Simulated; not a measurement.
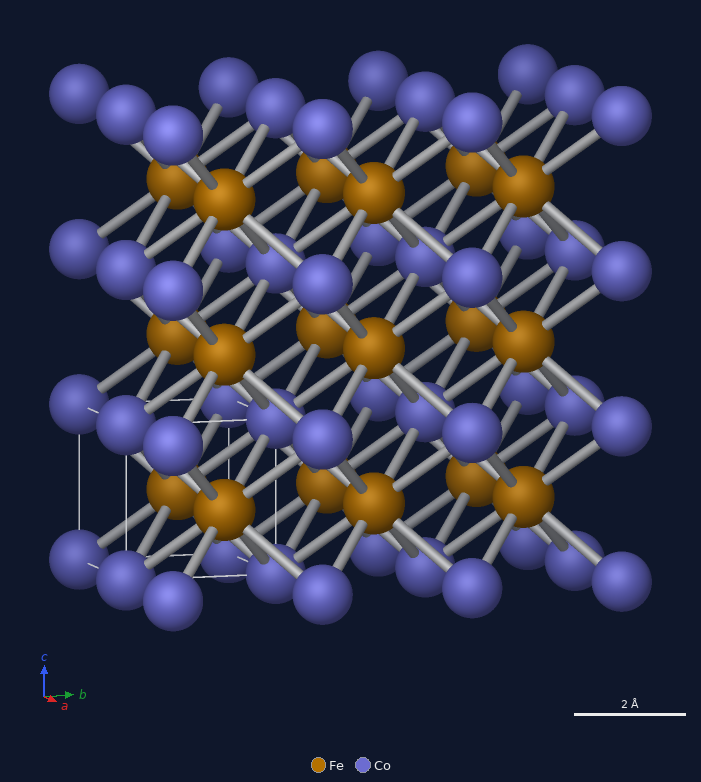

Figure 1. The structure (ball-and-stick view of the cell of the calculation, repeated 2 × 3 × 3, seen slightly off an axis). Near neighbours in the crystal (not all of them lie inside the picture): Fe has 8 Co at 2.46 Å; Co has 8 Fe at 2.46 Å.

## Run report: FeCo, single-point calculation

FeCo (Pm-3m, 2 atoms in the cell), computed with DFT PBE, scalar-relativistic, plane waves, PAW, spin-polarised.

The structure derives from an entry of the Crystallography Open Database. It belongs to a series of runs on one base structure; here: the reference on a denser mesh. Figures and captions count atoms from 1; the log counts them from 0 in places.

Output
```
Warning: crystal.symmetry: narrowed to the stabiliser of the k-point mesh — unitary ops 48 → 16; excluded 32 operations that carry a point of the 21×21×24 mesh (shift [0, 0, 0]) off the mesh (the run samples exactly the mesh kpoints.mp_grid names, as under crystal.symmetry.detect: false, and its converged state has the mesh's symmetry, not the crystal's; ε∞, the Born charges and the force constants of a linear response (`dielectric:` by the response, `phonons.method: dfpt`) are averaged over those of the crystal's operations that the state keeps within a tolerance, where `mesh_tensors`, `unaveraged_element` or `gamma_mean_max_change_ev_ang2` stands beside them; a row that `dielectric.field_direction` solves alone is averaged likewise, with nothing beside; a Γ-centred mesh of equal divisions is mapped onto itself by every operation and keeps the whole group, as does a half-shifted one under kpoints.further_shifts: images)
Engine: dft, x86_64-unknown-linux-gnu
Pseudopotentials: kind: paw
Pseudopotential: Fe, paw, valence charge 16, recommended cutoff 420 eV (normal), Fe.paw
Pseudopotential: Co, paw, valence charge 17, recommended cutoff 420 eV (normal), Co.paw
Functional definition: PBE
  parameter kappa = 0.804
  parameter beta = 0.06672455060314922
  exchange = pbe_x(kappa = kappa, mu = beta*pi^2/3)
  correlation = pbe_c(beta = beta)
Crystal: 2 atoms, lattice volume = 23.025 Å³
Basis set: ecut = 420 eV, 461 PW (Γ), exchange–correlation on 40×40×40 points (8 copies of the dense FFT grid, shifted against one another)
Bands: 24, of which v1, the nominal top of the filled ones, is band 17 counted from 1 (16 counted from 0)
Symmetry: 16 space group operations
k-points: 858 of 10584
Non-local potential: Fe, projectors of the file, l = 0: 3, l = 1: 2, l = 2: 3, l = 3: 1
Non-local potential: Co, projectors of the file, l = 0: 3, l = 1: 2, l = 2: 3, l = 3: 1
PAW form: soft (Blöchl's): semilocal exchange-correlation on the pseudo side does not see the compensation charge
PAW one-centre angular grid: Fe, 590 points (default); XC on 64 Gauss nodes
PAW one-centre angular grid: Co, 590 points (default); XC on 64 Gauss nodes
Initial density: superposition of atomic densities (chi_scale 0.1, normalization cell)
Starting moments: Σ|m| = 5.1 μB on 2 of 2 sites
Initial wavefunctions: pseudopotential atomic-orbital guess
Functional: x = pbe(κ = 0.804, μ = 0.2195149727645171), c = pbe(β = 0.06672455060314922)
SCF iter   1: F=—  HF=-9606.396113 eV  |F-HF|=—  |Δ(HF+E_count)|=         —  Δρ=9.00e-2 (↑4.03e-2 ↓9.00e-2)  dr2=2.14e0  dr2_m=2.29e-1  M=4.735 μB ∫|m|=4.822 μB  β_m=0.30  ethr=3.10e-3  ⟨swp⟩=4.8  Hψ=148004  notcnv=0
Mixer restart at iter 1: flushing history
preconditioner: auto → none  [metal: Δε(μ)=0.002 eV  Ē_g=9.863 eV  σ=0.100 eV  W_gap=0.01  n_scr=6 (ndim 8)  ℏωp=31.9 eV  f_vac=0.000  D(μ)=1.02/eV (n_scr^D=6)  sad-step TF]
SCF iter   2: F=—  HF=-9605.770262 eV  |F-HF|=—  |Δ(HF+E_count)|=   6.26e-1  Δρ=4.33e-2 (↑1.50e-2 ↓4.33e-2)  dr2=2.38e-1  dr2_m=1.42e-1  M=4.745 μB ∫|m|=4.869 μB  β_m=0.38  ethr=3.10e-3  ⟨swp⟩=2.4  Hψ=72323  notcnv=0  defer=3332
SCF iter   3: F=—  HF=-9606.283726 eV  |F-HF|=—  |Δ(HF+E_count)|=   5.13e-1  Δρ=1.78e-2 (↑1.72e-2 ↓1.78e-2)  dr2=4.86e-2  dr2_m=4.42e-2  M=4.681 μB ∫|m|=4.858 μB  β_m=0.47  ethr=7.23e-4  ⟨swp⟩=2.5  Hψ=63101  notcnv=0  defer=3332
SCF iter   4: F=—  HF=-9606.548217 eV  |F-HF|=—  |Δ(HF+E_count)|=   2.64e-1  Δρ=2.29e-2 (↑1.53e-2 ↓2.29e-2)  dr2=1.99e-1  dr2_m=1.53e-2  M=4.630 μB ∫|m|=4.831 μB  β_m=0.42  ethr=1.47e-4  ⟨swp⟩=2.1  Hψ=77896  notcnv=0  defer=3311
SCF iter   5: F=—  HF=-9606.687690 eV  |F-HF|=—  |Δ(HF+E_count)|=   1.39e-1  Δρ=1.13e-2 (↑8.68e-3 ↓1.13e-2)  dr2=4.76e-2  dr2_m=4.69e-3  M=4.589 μB ∫|m|=4.818 μB  β_m=0.71  ethr=1.47e-4  ⟨swp⟩=2.0  Hψ=67449  notcnv=0  defer=3297
SCF iter   6: F=—  HF=-9606.769028 eV  |F-HF|=—  |Δ(HF+E_count)|=   8.13e-2  Δρ=1.45e-3 (↑5.94e-4 ↓1.45e-3)  dr2=2.33e-4  dr2_m=1.28e-4  M=4.541 μB ∫|m|=4.801 μB  β_m=0.74  ethr=1.44e-4  ⟨swp⟩=2.0  Hψ=83956  notcnv=0  defer=3303
SCF iter   7: F=—  HF=-9606.770963 eV  |F-HF|=—  |Δ(HF+E_count)|=   1.93e-3  Δρ=2.93e-4 (↑1.99e-4 ↓2.93e-4)  dr2=1.93e-5  dr2_m=6.75e-6  M=4.533 μB ∫|m|=4.800 μB  β_m=0.86  ethr=7.05e-7  ⟨swp⟩=1.9  Hψ=57107  notcnv=0  defer=3286
SCF iter   8: F=—  HF=-9606.771036 eV  |F-HF|=—  |Δ(HF+E_count)|=   7.28e-5  Δρ=1.14e-4 (↑5.49e-5 ↓1.14e-4)  dr2=3.97e-6  dr2_m=5.49e-7  M=4.531 μB ∫|m|=4.800 μB  β_m=0.89  ethr=5.84e-8  ⟨swp⟩=2.1  Hψ=56782  notcnv=0  defer=3286
SCF iter   9: F=—  HF=-9606.771039 eV  |F-HF|=—  |Δ(HF+E_count)|=   3.63e-6  Δρ=1.26e-5 (↑1.26e-5 ↓8.52e-6)  dr2=4.92e-8  dr2_m=3.66e-9  M=4.531 μB ∫|m|=4.800 μB  β_m=0.95  ethr=1.20e-8  ⟨swp⟩=2.1  Hψ=54014  notcnv=0  defer=3286
SCF iter  10: F=—  HF=-9606.771039 eV  |F-HF|=—  |Δ(HF+E_count)|=   1.87e-8  Δρ=2.10e-5 (↑5.37e-6 ↓2.10e-5)  dr2=1.30e-7  dr2_m=1.32e-8  M=4.531 μB ∫|m|=4.800 μB  β_m=0.97  ethr=1.49e-10  ⟨swp⟩=2.0  Hψ=69441  notcnv=0  defer=3286
SCF iter  11: F=-9606.771039 eV  HF=-9606.771039 eV  |F-HF|=3.88e-9  |Δ(HF+E_count)|=   6.52e-9  Δρ=3.80e-6 (↑9.54e-7 ↓3.80e-6)  dr2=4.20e-9  dr2_m=4.37e-10  M=4.531 μB ∫|m|=4.800 μB  ethr=1.49e-10  ⟨swp⟩=5.7  Hψ=147028  notcnv=0
SCF 1 converged in 11 iterations: F = -9606.771039 eV  dr2 = 4.20e-9
  greatest PAW one-centre occupation: 1.002 electrons in one spin orbital (limit 2), on the Fe atom at site 0 (counted from 0), in its partial waves of l = 1
```

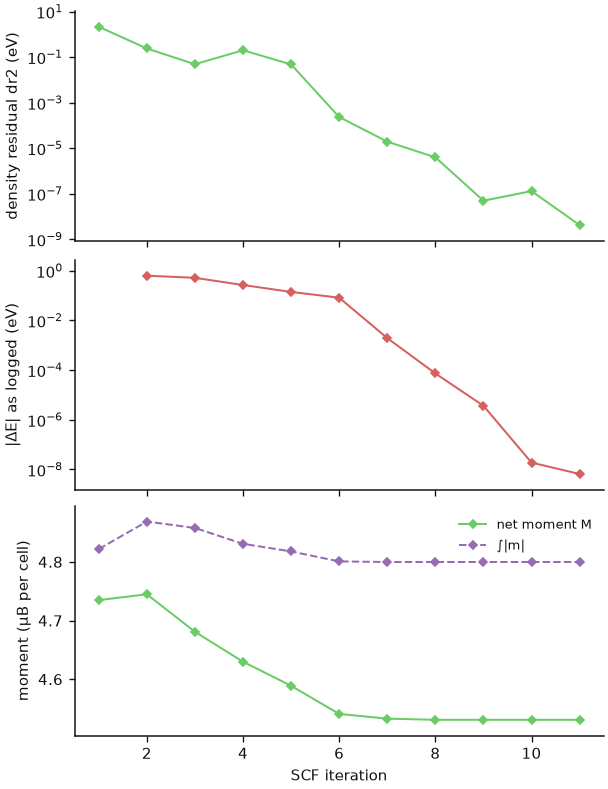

Figure 2. Convergence of the self-consistent field: density residual dr2, size of the energy change and magnetic moment against the SCF iteration. The residual falls unevenly and jumps up by a factor of two or more 2 times on the way down. The net moment goes from 4.7 to 4.5 μB per cell.

```
SCF converged after 11 iterations
Magnetization: 4.5308 μB (18.7654 up, 14.2346 down)
Absolute magnetization: 4.8005 μB (∫|ρ↑−ρ↓|, with the PAW one-centre terms)
Spin contamination: 0.0831 ħ² per cell (⟨S²⟩ above its minimum at these occupations)
Per-site moments (μB) at R_I (Å): [(2.8066893957425796, 1.0162912969709468), (1.8304468524729292, 1.0162912969709468)]
Free energy (F): -9606.771039 eV
Harris-Foulkes:  -9606.771039 eV  (|F-HF|=3.88e-9)
Internal energy: -9606.763958 eV  (E = F + TS)
E sigma→0 (E₀):  -9606.767498 eV
Entropy (-TS):   -0.007082 eV (-3.541 meV/atom)
Fermi energy:    18.369519 eV
--- Per-component energies (eV) ---
  E_band       = -480.915477
  E_kinetic    = 800.735589
  E_local      = -5000.328437  (includes V_loc(G=0)·N_el)
  E_nonlocal   = 674.651890
  E_hartree    = 2094.147610
  E_xc         = -276.080166
  E_vxc        = -355.874792  (∫ρ·V_xc dr)
  E_paw        = -2882.372829  (= ΣΔE_a)
  E_vpaw       = -788.397700  (= ΣTr[D̂ρ^β])
  E_aug_tail   = 0.000713  (compensation charges beyond the density's cutoff)
  E_ewald      = -5017.518326
  E_smearing   = -0.007082  (= −TS)
  E_closure    = 0.000000  (closes the sum)
  Σ components = -9606.771039   (vs F -9606.771039, Δ=0.00e0)
--- Forces (eV/Å), atoms counted from 1 ---
  atom   1  Fe     0.00000000     0.00000000     0.00000000
  atom   2  Co    -0.00000000    -0.00000000     0.00000000
  max |Σ_I F_I| component: 8.87e-29 eV/Å
--- Stress (GPa, compression-positive) ---
       -0.007815       0.000000       0.000000
        0.000000      -0.007815       0.000000
        0.000000       0.000000       0.068791
  P = ⅓ Tr σ = 0.0177 GPa (0.177 kbar)
--- Band table (eV; the first three rows and the last of 1716) ---
  k-point 0 ↑: bands = ["-78.1143", "-70.6254", "-41.3527", "-41.3527", "-41.3527", "-36.6268", "-36.6268", "-36.6268", "9.2143", "12.9117", "12.9117", "15.2359", "15.2359", "15.2359", "16.3342", "16.3343", "17.4536", "17.4536", "17.4536", "27.3026", "27.3027", "27.3027", "32.9230", "32.9231"]
  k-point 1 ↑: bands = ["-78.1142", "-70.6253", "-41.3533", "-41.3526", "-41.3526", "-36.6279", "-36.6268", "-36.6268", "9.2499", "12.9260", "12.9263", "15.2356", "15.2356", "15.2450", "16.3198", "16.3399", "17.4259", "17.4259", "17.4438", "27.0178", "27.3680", "27.3680", "32.9340", "33.1428"]
  k-point 2 ↑: bands = ["-78.1140", "-70.6251", "-41.3551", "-41.3523", "-41.3523", "-36.6311", "-36.6267", "-36.6267", "9.3559", "12.9686", "12.9693", "15.2351", "15.2351", "15.2722", "16.2767", "16.3569", "17.3454", "17.3454", "17.4146", "26.2933", "27.5612", "27.5612", "32.9670", "33.6466"]
  k-point 857 ↓: bands = ["-75.8538", "-67.3191", "-39.1890", "-39.1890", "-39.1888", "-33.4694", "-33.4693", "-33.4692", "15.6645", "15.6825", "15.6834", "16.0613", "16.0718", "16.0872", "19.0041", "19.0043", "19.8868", "19.8933", "26.1833", "26.1890", "26.7157", "27.0482", "27.3610", "27.4797"]
--- Löwdin populations: 2 sites ---
  site symbol       q [e]    m [muB]
     0     Fe     15.7418     2.8647
     1     Co     16.7723     1.8205
  spilling = 0.014726 (of n_electrons = 33.000000)
```

File populations.tsv
```
# site	symbol	l	j	q_up	q_dn
# orbitals = lowdin
# n_electrons = 33.000000
# spilling = 0.014726
0	Fe	0_3S	-	0.993679	0.994135
0	Fe	0_4S	-	0.477992	0.490593
0	Fe	1_3P	-	2.998757	2.998534
0	Fe	2_3D	-	4.832803	1.955260
1	Co	0_3S	-	0.993748	0.993758
1	Co	0_4S	-	0.474222	0.495479
1	Co	1_3P	-	2.998895	2.998220
1	Co	2_3D	-	4.829546	2.988405
```

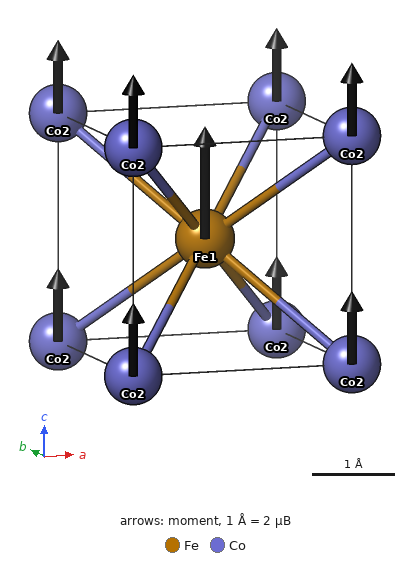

Figure 3. Magnetic moments of the sites as black arrows (ball-and-stick view of the cell of the calculation, seen slightly off an axis; atoms are numbered from 1 in the order of the input); small moments hardly show. The run is collinear, so the axis drawn is arbitrary. Site moments: Fe1 (2.81 μB); Co2 (1.83 μB). They are counted near the atoms and needn't add up to the moment of the cell.

This output came from the following input.

The input
```yaml
crystal:
  lattice:
    - [2.844877837, 0.0, 0.0]
    - [0.0, 2.844877837, 0.0]
    - [0.0, 0.0, 2.844877837]
  atoms:
    - { symbol: Fe, position: [0.5, 0.5, 0.5], spin: 3.09 }
    - { symbol: Co, position: [0.0, 0.0, 0.0], spin: 2.01 }
basis:
  ecutwfc: 420
kpoints:
  mp_grid: { grid: [21, 21, 24] }
hamiltonian:
  xc: pbe
scf:
  occupations: { method: gaussian, width: 0.1 }
output:
  forces: true
  stress: true
  eigenvalues: true
  populations: true
magnetization:
  spin_polarized: true
```

Launch command:
```bash
dft run input.yaml --threads 2 --pin off --max-ram 5120MiB --backend cpu --events-out ev --progress --plain --runs-dir out
```

Key numbers

| quantity | value |
| --- | --- |
| outcome | converged |
| space group (tolerance 0.01 Å) | Pm-3m (221) |
| electrons treated | 33 |
| free energy | −9606.7710 eV |
| Fermi energy | 18.370 eV |
| gap on the k-point mesh | none (metallic) |
| net moment of the cell | 4.53 μB |
| integrated absolute moment | 4.80 μB |
| pressure | 0.02 GPa |
| largest force (length of the vector) | under 0.001 eV/Å |
| hardware | 2 threads of AMD EPYC (Zen 3), 192 GiB of memory available, shared host |
| wall time | 45 s (CPU time 85 s) |
| peak memory | 1 GiB |

Remarks

Warnings of the run: the k-point mesh lowers the symmetry that the run can use.
